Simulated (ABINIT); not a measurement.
# How the form of the self-energy moves the gap of RbCl (Pm-3m), part 3 of 3

How much does the gap of RbCl (Pm-3m) depend on the approximation to the self-energy?

ABINIT 10.8.3.22 (patched build); LDA and many-body steps on it, plane waves. Known limits of the many-body steps: not at the basis limit; no spin-orbit coupling; coarse k mesh.

So far. Step 10 (One-shot Hartree-Fock): Against G0W0 in ABINIT (2×2×2 mesh, 54 bands, screening to 122.5 eV, Godby-Needs plasmon pole), the gap moves by +6.468 eV. Step 12 (G0W0, contour deformation): Against G0W0 in ABINIT (2×2×2 mesh, 54 bands, screening to 122.5 eV, Godby-Needs plasmon pole), the gap moves by −0.094 eV.

## 13. Screening, 2×2×2 mesh, 54 bands, screening to 122.5 eV

This step: RPA screening on LDA, plane waves, norm-conserving pseudopotentials.

Contents of run.abi:

```
acell 3*1.0 Angstrom
rprim 
  3.935970510000 0.000000000000 0.000000000000
  0.000000000000 3.935970510000 0.000000000000
  0.000000000000 0.000000000000 3.935970510000
ntypat 2
znucl 37 17
natom 2
typat 1 2
xred 
  0.000000000000 0.000000000000 0.000000000000
  0.500000000000 0.500000000000 0.500000000000
pp_dirpath "pseudos"
pseudos "Rb.upf, Cl.upf"
ecut 24
ngkpt 2 2 2
nshiftk 1
shiftk 0 0 0
kptopt 1
chksymbreak 0
istwfk *1
occopt 1
irdwfk 1
optdriver 3
nband 54
ecuteps 4.5
inclvkb 2
awtr 1
symchi 1
gwcalctyp 1
nfreqre 0
nfreqim 16
indata_prefix "in"
outdata_prefix "out"
tmpdata_prefix "tmp"
```

Run with:

```console
$ abinit run.abi > log
```

Numbers of over 12 decimals in the logs are rounded to 6 here.

Output:

```text
.Version 10.8.3.22 of ABINIT. v10.8.2 released Aug 2026.

 Symmetries : space group Pm -3 m (#221); Bravais cP (primitive cubic)
[... echo of the input left out ...]
== DATASET  1 ==================================================================
-   mpi_nproc: 1, omp_nthreads: -1 (-1 if OMP is not activated)

--- !DatasetInfo
iteration_state: {dtset: 1, }
dimensions: {natom: 2, nkpt: 4, mband: 54, nsppol: 1, nspinor: 1, nspden: 1, mpw: 2360, }
cutoff_energies: {ecut:  24.0, pawecutdg:  -1.0, }
[...]
No. of calculated frequencies >  15, stop printing
 For q-point:  0.000010 0.000020 0.000030
  dielectric constant =   3.0912
  dielectric constant without local fields =   3.5818

  Average fulfillment of the sum rule on Im[epsilon] for q-point    1 :     63.49  [%]
[... wings left out ...]
  q-point number  2        q = ( 0.500000, 0.000000, 0.000000) [r.l.u.]
--------------------------------------------------------------------------------
[... chi0 elements left out ...]
  [... further frequencies ...]

 No. of calculated frequencies >  15, stop printing
  Average fulfillment of the sum rule on Im[epsilon] for q-point    2 :     73.98  [%]

 [... 2 further q-points ...]
```

It took 9.4 s on 1 MPI rank of Arm Neoverse V1, shared host; peak memory 0.12 GiB.

This step gave:

```
ε∞ with local fields, on this mesh, along the program's q direction : 3.091
the same without local fields                                       : 3.582
plasma frequency                                                    : 19.02 eV
plane waves in the screening matrix                                 : 179
```

## 14. G0W0, analytic continuation

This step: G0W0 on LDA, plane waves, norm-conserving pseudopotentials.

run.abi, as its differences from that of step 13:

```diff
@@ -23,11 +23,18 @@
 irdwfk 1
-optdriver 3
+optdriver 4
 nband 54
+gwcalctyp 1
+ecutsigx 24
+symsigma 1
+nkptgw 2
+kptgw 
+  0.5000000000 0.5000000000 0.0000000000
+  0.0000000000 0.0000000000 0.0000000000
+bdgw 
+  6 10
+  6 11
 ecuteps 4.5
-inclvkb 2
-awtr 1
-symchi 1
-gwcalctyp 1
-nfreqre 0
-nfreqim 16
+irdscr 1
+nomegasi 12
+omegasimax 25 eV
 indata_prefix "in"
```

Run with:

```console
$ abinit run.abi > log
```

Output:

```text
.Version 10.8.3.22 of ABINIT. v10.8.2 released Aug 2026.

 Symmetries : space group Pm -3 m (#221); Bravais cP (primitive cubic)
[... echo of the input left out ...]
== DATASET  1 ==================================================================
-   mpi_nproc: 1, omp_nthreads: -1 (-1 if OMP is not activated)

--- !DatasetInfo
iteration_state: {dtset: 1, }
dimensions: {natom: 2, nkpt: 4, mband: 54, nsppol: 1, nspinor: 1, nspden: 1, mpw: 2360, }
cutoff_energies: {ecut:  24.0, pawecutdg:  -1.0, }
[...]
Band     E0 <VxcDFT>   SigX SigC(E0)      Z dSigC/dE  Sig(E)    E-E0       E
[...]
11   3.666  -8.181  -3.334  -2.996   0.849  -0.177  -6.628   1.553   5.219
       11   0.000   0.000   0.000  -0.020  -0.011  -0.015  -0.045  -0.045  -0.045

== END DATASET(S) ==============================================================
================================================================================

 -outvars: echo values of variables after computation  --------
           etotal      0.0000000000E+00
            nband          54
             nkpt           4
          spgroup         221
 [... the other variables as echoed above ...]

 Calculation completed.
```

Run time: 7.2 s. Hardware: 1 MPI rank; peak memory 0.17 GiB.

This step gave:

- G0W0 gap on the points computed: 7.164 eV
- starting gap on the mesh: 4.523 eV
- k of the valence top: 0.5, 0.5, 0
- k of the conduction bottom: 0, 0, 0
- least direct G0W0 gap on the computed points: 7.255 eV

Against G0W0 in ABINIT (2×2×2 mesh, 54 bands, screening to 122.5 eV, Godby-Needs plasmon pole), the gap moves by −0.112 eV.

## 15. The runs together

Times are wall times on 1 MPI rank of Arm Neoverse V1, shared host, good to a factor of about two. A run's time includes the screening step that it read.

```tsv
run	mesh	bands	screening cutoff (eV)	DFT gap (eV)	gap on the mesh (eV)	direct (eV)	ε∞ used	time
G0W0, Godby-Needs plasmon pole	2×2×2	54	122.5	4.523	7.276	7.368	3.09	12 s
G0W0, Hybertsen-Louie plasmon pole	2×2×2	54	122.5	4.523	7.508	7.595	3.09	11 s
G0W0, von der Linden-Horsch plasmon pole	2×2×2	54	122.5	4.523	7.430	7.525	3.09	8.5 s
G0W0, Engel-Farid plasmon pole	2×2×2	54	122.5	4.523	7.339	7.431	3.09	8.5 s
one-shot SEX	2×2×2	54	122.5	4.523	5.448	5.596	3.09	7.1 s
one-shot COHSEX	2×2×2	54	122.5	4.523	8.740	8.816	3.09	7.1 s
one-shot Hartree-Fock	2×2×2	-	-	4.523	13.744	13.812	-	2.3 s
G0W0, contour deformation	2×2×2	54	122.5	4.523	7.182	7.274	3.09	12 s
G0W0, analytic continuation	2×2×2	54	122.5	4.523	7.164	7.255	3.09	17 s
```

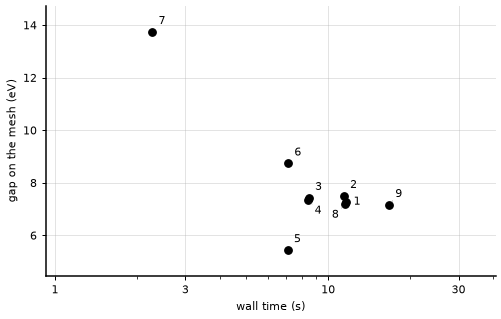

Result against wall time. Points are numbered: 1 G0W0, Godby-Needs plasmon ; 2 G0W0, Hybertsen-Louie plas; 3 G0W0, von der Linden-Horsc; 4 G0W0, Engel-Farid plasmon ; 5 one-shot SEX; 6 one-shot COHSEX; 7 one-shot Hartree-Fock; 8 G0W0, contour deformation; 9 G0W0, analytic continuatio.

## 16. What came out

```json
{"G0W0, Godby-Needs plasmon pole": "7.276 eV", "G0W0, Hybertsen-Louie plasmon pole": "7.508 eV", "G0W0, von der Linden-Horsch plasmon pole": "7.430 eV", "G0W0, Engel-Farid plasmon pole": "7.339 eV", "one-shot SEX": "5.448 eV", "one-shot COHSEX": "8.740 eV", "one-shot Hartree-Fock": "13.744 eV", "G0W0, contour deformation": "7.182 eV", "G0W0, analytic continuation": "7.164 eV", "known limits": "not at the basis limit; no spin-orbit coupling; coarse k mesh"}
```

G0W0, Hybertsen-Louie plasmon pole: +0.232 eV against G0W0, Godby-Needs plasmon pole. G0W0, von der Linden-Horsch plasmon pole: +0.154 eV against G0W0, Godby-Needs plasmon pole. G0W0, Engel-Farid plasmon pole: +0.063 eV against G0W0, Godby-Needs plasmon pole. One-shot SEX: −1.828 eV against G0W0, Godby-Needs plasmon pole. One-shot COHSEX: +1.464 eV against G0W0, Godby-Needs plasmon pole. One-shot Hartree-Fock: +6.468 eV against G0W0, Godby-Needs plasmon pole. G0W0, contour deformation: −0.094 eV against G0W0, Godby-Needs plasmon pole. G0W0, analytic continuation: −0.112 eV against G0W0, Godby-Needs plasmon pole. Bare exchange alone opens the gap to 13.74 eV; against G0W0, correlation takes back 6.47 eV. Static COHSEX lies above G0W0: it lacks the factor Z and overstates the Coulomb hole of the filled states. Bands and cutoff are finite, so the gap is not at the basis limit. The miss can reach some tenths of an eV and take either sign; the mesh is an error of its own. In the G0W0 runs levels were corrected at 2 k points alone, so a gap called «on the mesh» is the least over those, and an edge elsewhere would be missed. The 2×2×2 mesh is coarse for this cell, which bears on the long-range parts of exchange and screening. The many-body steps are scalar-relativistic: spin-orbit coupling is not in them.

[Paths, hosts, dates, memory and timing lines, banners, echoed tables and standing remarks are left out of the program output.]

[Logs are printed without paths, hosts, clocks, repeated set-up lines and the standing remarks that a program may print on its own settings, such as how far it seeks lower states.]

[Runs of the session that timed out or met a known fault of the program may be left out.]

[Hosts, paths, dates, database ids (printed as entryN), source tags and the programs' standing remarks are cut or masked in the printed files.]

[G0W0 gaps are taken among the corrected bands and points alone; a level outside them can change the order at an edge.]

[Where the unnamed code stands beside ABINIT at settings called matched, ABINIT's density can come from a denser mesh and the files from another edition; pairs whose starting gaps differed by over 0.03 eV were left out, so agreement reads better than it is.]
